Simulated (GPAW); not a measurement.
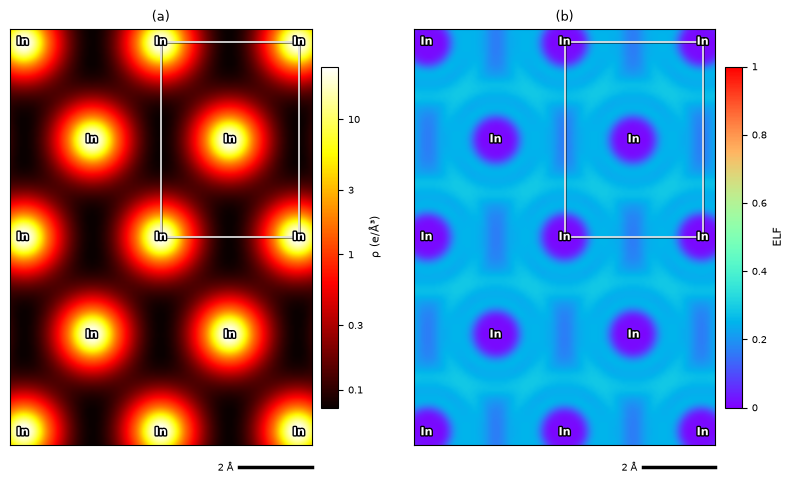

Figure. In. (a) valence pseudo-density; (b) ELF on the (101) plane of the conventional cell.

Space group Im-3m; a structure from a database of computed crystals, not necessarily the ambient phase; spin-polarised.

All numbers below come from GPAW Kohn-Sham DFT of a periodic cell, PBE, PAW data sets made by gpaw-setup for the functional in GPAW 26.7.0.

In a PAW calculation such maps are meaningful between the atoms, not at the nuclei.

Input

```
from ase.dft.bandgap import bandgap
from ase.io import read, write
from ase.units import Bohr, GPa
from gpaw import GPAW, PW, setup_paths
from gpaw.elf import elf_from_dft_calculation

setup_paths.insert(0, '.')

atoms = read('In.cif')
atoms.set_initial_magnetic_moments([0.5, 0.5])

calc = GPAW(mode=PW(600),
            xc='PBE',
            kpts={'size': (7, 7, 7), 'gamma': True},
            occupations={'name': 'fermi-dirac', 'width': 0.05},
            nbands=23,
            convergence={'density': 1e-05, 'energy': 1e-05},
            maxiter=150,
            txt='gpaw.txt')
atoms.calc = calc
energy = atoms.get_potential_energy()
forces = atoms.get_forces()
stress = atoms.get_stress()
calc.write('gs.gpw')
write('result.traj', atoms)
print(f'Energy: {energy:.6f} eV')
print('Forces (eV/A):')
print(forces.round(4))
print('Stress (GPa):', (stress / GPa).round(3))
print('Moments:', calc.get_magnetic_moments().round(3))
print('Fermi level:', round(calc.get_fermi_level(), 4), 'eV')
print(f'Gap: {bandgap(calc)[0]:.4f} eV, direct: {bandgap(calc, direct=True)[0]:.4f} eV')

# fields on the real-space grid
write('density.cube', atoms, data=calc.get_pseudo_density() * Bohr**3)
write('potential.cube', atoms, data=calc.get_electrostatic_potential())
write('spin.cube', atoms, data=(calc.get_pseudo_density(spin=0) - calc.get_pseudo_density(spin=1)) * Bohr**3)
write('elf.cube', atoms, data=elf_from_dft_calculation(calc).data)
```

Run with:

```sh
gpaw-setup -f PBE In
OMP_NUM_THREADS=1 python run.py
```

Below, planes, directions and counts refer to the conventional cell (a = 3.81 Å, b = 3.81 Å, c = 3.81 Å, α = 90.00°, β = 90.00°, γ = 90.00°).

**Read the bonding off the picture.**

The plane passes through In nuclei. In–In (3.30 Å): ρ is about 0.13 e/Å³ halfway; the ELF is about 0.30 at the midpoint; no localised pair shows between them. Between the atoms the lowest density in this plane is 0.07 e/Å³.

The GPAW run behind this (2 atoms in its input) took 33 s of wall time on one thread of Arm Neoverse V1. The host was shared, so the time is rough.
